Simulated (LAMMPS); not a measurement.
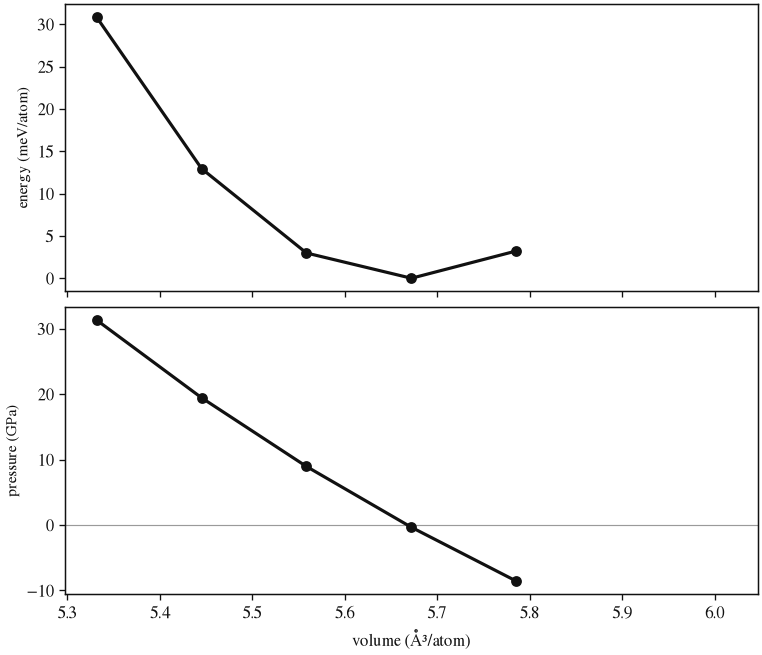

The figure shows the energy and pressure against volume for C, space group P6_3/mmc (No. 194).

Cell as given: a = 2.522 Å, b = 2.522 Å, c = 12.356 Å, α = 90.00°, β = 90.00°, γ = 120.00°; 12 atoms.

How it was computed, with LAMMPS 22 Jul 2025 update 4: interatomic potential or force field; energies at scaled volumes of the given cell, shape and fractions fixed unless a setting frees them, counted from the fit's minimum, third-order Birch-Murnaghan fit.

method LCBOP; potentials C.lcbop.

The points at volume 5.8989 Å³/atom and 6.0124 Å³/atom are left out of the plot. What values does the calculation give there?

| volume (Å³/atom) | energy (meV/atom) | pressure (GPa) |
| --- | --- | --- |
| 5.8989 | 11.92 | −15.85 |
| 6.0124 | 25.47 | −22.28 |

Keep in mind: shape and atomic fractions are frozen while scaling, which makes layered, chain and framework solids too stiff.

Time and hardware: the LAMMPS run behind this took 0.23 s on one thread of Arm Neoverse V2. Launch command: `lmp -in in.lammps -log none -nocite`. The host was shared, so the time is rough.
